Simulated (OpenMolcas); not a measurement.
**Multiconfigurational calculation, with input and output: Cu³⁺**

Cu³⁺, among 6 point charges of −0.65 e at 1.66 Å, trigonal prism (D3h), axial distortion 0.89, whose field is part of the energies. Computed at this level: state-averaged CASSCF, active space 8 electrons in the shell 3d, basis ANO-RCC-VDZP, DKH2 scalar Hamiltonian, spin-orbit coupling by RASSI with atomic mean-field integrals (OpenMolcas).

Log (extracts):
```
--- SEWARD ---
Basis set label: CU.ANO-RCC...5S4P2D1F.

      Electronic valence basis set:
      ------------------
      Associated Effective Charge  29.000000 au
      Associated Actual Charge     29.000000 au
      Nuclear Model: Point charge

      Shell  nPrim  nBasis  Cartesian Spherical Contaminant
         s      21       5        X
         p      15       4        X
         d      10       2                 X
         f       6       1                 X
                  Relativistic Douglas-Kroll-Hess integrals:
                    - DKH order of Hamiltonian: 2
                    - DKH order of Properties : 0
                  Atomic mean-field integrals
--- RASSCF ---
Wave function specifications:
      -----------------------------

      Number of closed shell electrons          18
      Number of electrons in active shells       8
      Max number of holes in RAS1 space          0
      Max nr of electrons in RAS3 space          0
      Number of inactive orbitals                9
      Number of active orbitals                  5
      Number of secondary orbitals              20
      Spin quantum number                      1.0
      State symmetry                             1
Orbital specifications:
      -----------------------

      Symmetry species                           1
                                                 a
      Frozen orbitals                            0
      Inactive orbitals                          9
      Active orbitals                            5
      RAS1 orbitals                              0
      RAS2 orbitals                              5
      RAS3 orbitals                              0
      Secondary orbitals                        20
      Deleted orbitals                           0
      Number of basis functions                 34
      Number of CSFs                            10
      Number of root(s) required                10
      Iter CI   SX   CI       RASSCF       Energy    max ROT     max BLB   max BLB  Level Ln srch  Step   QN
          iter iter root      energy       change     param      element    value   shift minimum  type update
 Nr of preliminary CI iterations:   1
      Total energies have been shifted. Add                -1000.00 au
        1   1    7    0  -654.20521975    0.00E+00   1.49E-01*  13  26 1  7.56E-01*  0.00   0.00    SX    NO
        2   1    7    0  -654.50768060   -3.02E-01* -8.21E-02    8  21 1  4.86E-01*  0.00   0.00    SX    NO
        3   1    6    0  -654.55316357   -4.55E-02*  6.62E-02    9  22 1 -2.89E-01*  0.00   0.00    SX    NO
        4   1    7    0  -654.58021801   -2.71E-02* -5.21E-02    8  21 1  2.35E-01*  0.00   0.00    SX    NO
        5   1    6    0  -654.59147655   -1.13E-02* -2.12E-02    9  22 1 -1.87E-01*  0.00   0.55    LS   YES
        6   1    6    0  -654.61638827   -2.49E-02* -2.69E-03   13  26 1  1.76E-02*  0.00   1.11    QN   YES
        7   1    5    0  -654.61663552   -2.47E-04*  9.05E-05    8  21 1  1.21E-03*  0.00   0.96    QN   YES
        8   1    4    0  -654.61663603   -5.09E-07*  1.81E-05    8  21 1  9.83E-05   0.00   1.05    QN   YES
        9   1    3    0  -654.61663604   -4.89E-09   3.57E-06   11  24 1  8.02E-06   0.00   1.11    QN   YES
      Convergence after  9 iterations
       10   1    3    0  -654.61663604   -7.84E-11   3.57E-06    9  22 1 -1.19E-06   0.00   1.11    QN   YES
      Natural orbitals and occupation numbers for root  1
      sym 1:   1.888339   1.111661   1.888339   1.111661   2.000000
      Natural orbitals and occupation numbers for root  2
      sym 1:   1.744740   1.255260   2.000000   1.744740   1.255260
      Natural orbitals and occupation numbers for root  3
      sym 1:   1.744740   1.744740   1.255260   1.255260   2.000000
::    RASSCF root number  1 Total energy:  -1654.65709734
::    RASSCF root number  2 Total energy:  -1654.65145224
::    RASSCF root number  3 Total energy:  -1654.65145224
::    RASSCF root number  4 Total energy:  -1654.64336644
::    RASSCF root number  5 Total energy:  -1654.64336637
::    RASSCF root number  6 Total energy:  -1654.64181077
::    RASSCF root number  7 Total energy:  -1654.64181077
::    RASSCF root number  8 Total energy:  -1654.55306848
::    RASSCF root number  9 Total energy:  -1654.55306848
::    RASSCF root number 10 Total energy:  -1654.52986726
--- RASSCF ---
Wave function specifications:
      -----------------------------

      Number of closed shell electrons          18
      Number of electrons in active shells       8
      Max number of holes in RAS1 space          0
      Max nr of electrons in RAS3 space          0
      Number of inactive orbitals                9
      Number of active orbitals                  5
      Number of secondary orbitals              20
      Spin quantum number                      0.0
      State symmetry                             1
Orbital specifications:
      -----------------------

      Symmetry species                           1
                                                 a
      Frozen orbitals                            0
      Inactive orbitals                          9
      Active orbitals                            5
      RAS1 orbitals                              0
      RAS2 orbitals                              5
      RAS3 orbitals                              0
      Secondary orbitals                        20
      Deleted orbitals                           0
      Number of basis functions                 34
      Number of CSFs                            15
      Number of root(s) required                15
      Iter CI   SX   CI       RASSCF       Energy    max ROT     max BLB   max BLB  Level Ln srch  Step   QN
          iter iter root      energy       change     param      element    value   shift minimum  type update
 Nr of preliminary CI iterations:   1
      Total energies have been shifted. Add                -1000.00 au
        1   1    6    0  -654.52001093    0.00E+00   3.28E-03   13  26 1 -1.28E-02*  0.00   0.00    SX    NO
        2   1    6    0  -654.52008860   -7.77E-05* -2.15E-03    9  22 1 -1.11E-02*  0.00   0.00    SX    NO
        3   1    6    0  -654.52010775   -1.92E-05* -1.91E-03    9  22 1  7.84E-03*  0.00   0.00    SX    NO
        4   1    6    0  -654.52012061   -1.29E-05* -1.61E-03    9  22 1 -6.90E-03*  0.00   0.00    SX    NO
        5   1    6    0  -654.52013000   -9.39E-06* -7.39E-04    9  22 1  5.83E-03*  0.00   0.54    LS   YES
        6   1    3    0  -654.52015437   -2.44E-05* -3.69E-06   13  26 1 -2.24E-05   0.00   1.00    QN   YES
        7   1    3    0  -654.52015437   -4.47E-10   5.60E-07    9  22 1 -2.68E-06   0.00   1.06    QN   YES
      Convergence after  7 iterations
        8   1    3    0  -654.52015437   -6.37E-12   5.60E-07    9  22 1 -3.61E-07   0.00   1.06    QN   YES
      Natural orbitals and occupation numbers for root  1
      sym 1:   1.371943   1.371943   2.000000   1.628056   1.628058
      Natural orbitals and occupation numbers for root  2
      sym 1:   1.371943   1.371943   1.628027   2.000000   1.628087
      Natural orbitals and occupation numbers for root  3
      sym 1:   1.637588   1.362412   1.362412   1.637588   2.000000
::    RASSCF root number  1 Total energy:  -1654.57060661
::    RASSCF root number  2 Total energy:  -1654.57060661
::    RASSCF root number  3 Total energy:  -1654.56374692
::    RASSCF root number  4 Total energy:  -1654.56374692
::    RASSCF root number  5 Total energy:  -1654.55810004
::    RASSCF root number  6 Total energy:  -1654.53014752
::    RASSCF root number  7 Total energy:  -1654.52806754
::    RASSCF root number  8 Total energy:  -1654.52806753
::    RASSCF root number  9 Total energy:  -1654.52216890
::    RASSCF root number 10 Total energy:  -1654.52216890
::    RASSCF root number 11 Total energy:  -1654.51397077
::    RASSCF root number 12 Total energy:  -1654.51396657
::    RASSCF root number 13 Total energy:  -1654.49537711
::    RASSCF root number 14 Total energy:  -1654.49537711
::    RASSCF root number 15 Total energy:  -1654.32619658
--- RASSI ---
SPIN-FREE ENERGIES:
  (Shifted by EMIN (a.u.) =      -1654.6570973444)

 SF State       Relative EMIN(au)   Rel lowest level(eV)    D:o, cm**(-1)      L_eff

     1             0.0000000000        0.0000000000              0.0000         3.0
     2             0.0056451069        0.1536111853           1238.9578         3.0
     3             0.0056451069        0.1536111853           1238.9578         3.0
     4             0.0137309088        0.3736370641           3013.5862         3.0
     5             0.0137309723        0.3736387913           3013.6001         3.0
     6             0.0152865793        0.4159690136           3355.0164         3.0
     7             0.0152865793        0.4159690136           3355.0164         3.0
    11             0.0864907373        2.3535328583          18982.5227         2.1
    12             0.0864907373        2.3535328583          18982.5227         2.1
    13             0.0933504284        2.5401945640          20488.0509         2.1
    14             0.0933504284        2.5401945640          20488.0509         2.1
    15             0.0989973040        2.6938538768          21727.3968         2.0
     8             0.1040288619        2.8307695411          22831.6961         1.0
     9             0.1040288625        2.8307695578          22831.6962         1.0
    16             0.1269498236        3.4544806848          27862.2657         4.0
    10             0.1272300804        3.4621068607          27923.7750         1.0
    17             0.1290298088        3.5110799642          28318.7697         4.0
    18             0.1290298094        3.5110799818          28318.7699         4.0
    19             0.1349284403        3.6715899035          29613.3697         3.9
    20             0.1349284403        3.6715899035          29613.3697         3.9
    21             0.1431265769        3.8946725664          31412.6527         4.0
    22             0.1431307730        3.8947867484          31413.5736         4.0
    23             0.1617202385        4.4006318729          35493.4897         4.0
    24             0.1617202385        4.4006318729          35493.4897         4.0
    25             0.3309007597        9.0042683823          72624.3223         0.0
     Dipole printing threshold changed to   1.00000000E+00

++ Dipole transition strengths (spin-free states):
   -----------------------------------------------
     for osc. strength at least  1.00000000E+00

  ( Max oscillator strength is only    2.3056080600382968E-007 )
--
Eigenvalues of complex Hamiltonian:
   -----------------------------------
  (Shifted by EMIN (a.u.) =      -1654.6570973444)

 SO State       Relative EMIN(au)   Rel lowest level(eV)    D:o, cm**(-1)     J-value

     1            -0.0046484881        0.0000000000              0.0000         3.9
     2            -0.0035717232        0.0293002666            236.3226         3.7
     3            -0.0035717232        0.0293002657            236.3226         3.7
     4             0.0015550276        0.1688062619           1361.5143         3.4
     5             0.0015550276        0.1688062616           1361.5143         3.4
     6             0.0071641115        0.3214372126           2592.5660         1.6
     7             0.0071641115        0.3214372126           2592.5660         1.6
     8             0.0073155945        0.3255592732           2625.8126         2.8
     9             0.0073155945        0.3255592745           2625.8126         2.8
    10             0.0077762623        0.3380946843           2726.9175         3.0
    11             0.0082452617        0.3508568064           2829.8510         2.8
    12             0.0082452867        0.3508574880           2829.8565         2.8
    13             0.0117799218        0.4470398092           3605.6192         2.1
    14             0.0147290085        0.5272885443           4252.8689         2.5
    15             0.0147290085        0.5272885450           4252.8689         2.5
    16             0.0163712565        0.5719763891           4613.3007         1.3
    17             0.0163712991        0.5719775498           4613.3101         1.3
    18             0.0207229401        0.6903917335           5568.3849         2.1
    19             0.0207229401        0.6903917331           5568.3849         2.1
    20             0.0218388710        0.7207577613           5813.3034         1.0
    21             0.0218388710        0.7207577610           5813.3034         1.0
    22             0.0851245647        2.4428492154          19702.9077         1.1
    23             0.0851245647        2.4428492155          19702.9077         1.1
    24             0.0915414298        2.6174610097          21111.2468         1.8
    25             0.0915414297        2.6174610074          21111.2468         1.8
    26             0.0967108653        2.7581285162          22245.8067         2.0
    27             0.1039024298        2.9538209546          23824.1727         1.1
    28             0.1039024298        2.9538209546          23824.1727         1.1
    29             0.1057990688        3.0054311320          24240.4368         1.5
    30             0.1057990693        3.0054311461          24240.4370         1.5
    31             0.1061621791        3.0153118671          24320.1303         1.0
    32             0.1074906891        3.0514624650          24611.7046         1.3
    33             0.1267534599        3.5756291625          28839.3941         3.6
    34             0.1273878411        3.5928915528          28978.6247         2.0
    35             0.1273878412        3.5928915559          28978.6247         2.0
    36             0.1285115768        3.6234699600          29225.2562         2.2
    37             0.1296401871        3.6541810115          29472.9575         3.5
    38             0.1296401877        3.6541810258          29472.9576         3.5
    39             0.1351431527        3.8039243322          30680.7188         3.5
    40             0.1351431527        3.8039243322          30680.7188         3.5
    41             0.1432630746        4.0248786633          32462.8357         2.9
Weights of the five most important spin-orbit-free states for each spin-orbit state.

 SO State  Total energy (au)           Spin-free states, spin, and weights
 -------------------------------------------------------------------------------------------------------
    1        -0.004648       1 1.0  0.7306    2 1.0  0.1342    3 1.0  0.1342   16 0.0  0.0011   10 1.0  0.0000
    2        -0.003572       1 1.0  0.6916    3 1.0  0.2935    7 1.0  0.0069    6 1.0  0.0069   18 0.0  0.0008
    3        -0.003572       1 1.0  0.6916    2 1.0  0.2935    6 1.0  0.0069    7 1.0  0.0069   17 0.0  0.0008
    4         0.001555       3 1.0  0.4348    2 1.0  0.4348    7 1.0  0.1232    4 1.0  0.0030    5 1.0  0.0030
    5         0.001555       3 1.0  0.4348    2 1.0  0.4348    6 1.0  0.1232    4 1.0  0.0030    5 1.0  0.0030
    6         0.007164       4 1.0  0.4996    5 1.0  0.4996   24 0.0  0.0004   23 0.0  0.0004   19 0.0  0.0000
    7         0.007164       4 1.0  0.4996    5 1.0  0.4996   23 0.0  0.0004   24 0.0  0.0004   19 0.0  0.0000
    8         0.007316       3 1.0  0.6091    1 1.0  0.3024    6 1.0  0.0435    7 1.0  0.0435   13 0.0  0.0012
    9         0.007316       2 1.0  0.6091    1 1.0  0.3024    7 1.0  0.0435    6 1.0  0.0435   14 0.0  0.0012
   10         0.007776       2 1.0  0.5000    3 1.0  0.5000    9 1.0  0.0000    8 1.0  0.0000    5 1.0  0.0000
   11         0.008245       7 1.0  0.3352    6 1.0  0.3352    4 1.0  0.3285   21 0.0  0.0010    5 1.0  0.0000
   12         0.008245       6 1.0  0.3352    7 1.0  0.3352    5 1.0  0.3285   22 0.0  0.0010    4 1.0  0.0000
```

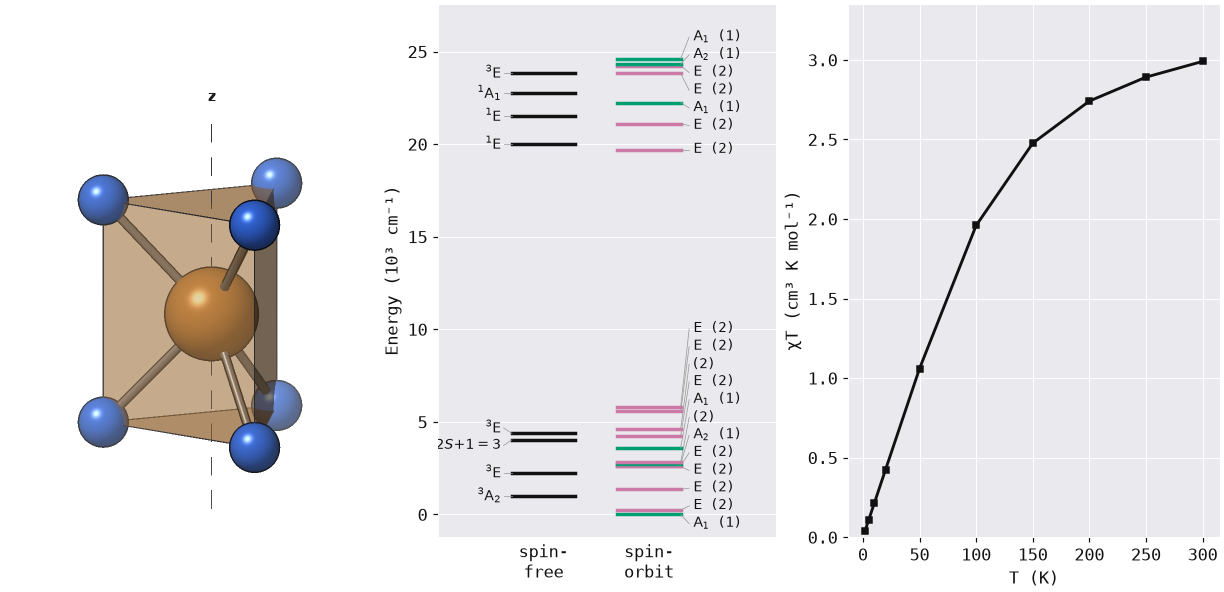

Figure 1. Cu³⁺ (3d⁸) among 6 point charges of −0.65 e at 1.66 Å, arranged as: trigonal prism (D3h), axial distortion 0.89, with its levels and susceptibility. Labels give the representation in O, Td, D4 or D3 as the site allows (double group for half-integer spin) where it could be assigned and, in brackets, the degeneracy; spin-free states, where drawn, share the zero of the spin-orbit levels. Powder susceptibility by Van Vleck's formula. The ground level is A₁, non-degenerate, 100 % from states of spin multiplicity 3. The next level lies at 236 cm⁻¹ (E). The lowest spin-free state is ³A₂, from the free-ion F term; of the same spin there follow at 1,240 cm⁻¹ (³E), 3,360 cm⁻¹ (³E) and 22,800 cm⁻¹ (³E) above it. χT is 0.0425 cm³ K mol⁻¹ at 2 K and 2.99 at 300 K, an effective moment of 4.89 μB.

Input:
```
&GATEWAY
Coord
1

Cu 0.0 0.0 0.0
Basis=ANO-RCC-VDZP
Group=NoSym
NoMove
AngMom=0.0 0.0 0.0
AMFI
XField
6 Angstrom 0
1.146844 0.000000 1.200145 -0.650000
-0.573422 0.993196 1.200145 -0.650000
-0.573422 -0.993196 1.200145 -0.650000
1.146844 0.000000 -1.200145 -0.650000
-0.573422 0.993196 -1.200145 -0.650000
-0.573422 -0.993196 -1.200145 -0.650000
&SEWARD
&RASSCF
FileOrb=start.orb
Symmetry=1
Spin=3
nActEl=8 0 0
Inactive=9
Ras2=5
CIRoot=10 10 1
SDav=10
CIMx=300
Iter=120 100
PrWF=0.3
OrbListing=Nothing
MaxOrb=0
>>> COPY $Project.JobIph JOB001
&RASSCF
FileOrb=start.orb
Symmetry=1
Spin=1
nActEl=8 0 0
Inactive=9
Ras2=5
CIRoot=15 15 1
SDav=15
CIMx=300
Iter=120 100
PrWF=0.3
OrbListing=Nothing
MaxOrb=0
>>> COPY $Project.JobIph JOB002
&RASSI
NrOfJobIphs=2 10 15
1 2 3 4 5 6 7 8 9 10
1 2 3 4 5 6 7 8 9 10 11 12 13 14 15
IphNames
JOB001
JOB002
EJob
SpinOrbit
DIPRint=1.0
SOCoupling=1000.0
Subsets=2
Property=9
'ANGMOM' 1 'ANGMOM' 2 'ANGMOM' 3 'MLTPL  1' 1 'MLTPL  1' 2 'MLTPL  1' 3
'AMFI' 1 'AMFI' 2 'AMFI' 3
SOProperty=3
'ANGMOM' 1 'ANGMOM' 2 'ANGMOM' 3
```

The file start.orb holds starting orbitals from an earlier step. A driver script formed the levels outside the program, from RASSI's spin-orbit matrix and the active-space energies, averaged over the components of each term or state.

Summary:

| quantity | value |
| --- | --- |
| outcome | converged |
| energy of the lowest spin-free term | −1654.65710 hartree |
| energy of the lowest spin-orbit level | −1654.66175 hartree |
| largest spread among components of a term | 0.0 cm⁻¹ |
| hardware | 1 CPU thread, shared host |
| wall time | 4.4 s |

Notes:

Without dynamic correlation the splittings between terms come out too large, often by 20 to 50 %. To bear in mind: point charges lack covalency, field too small at true ligand charges.
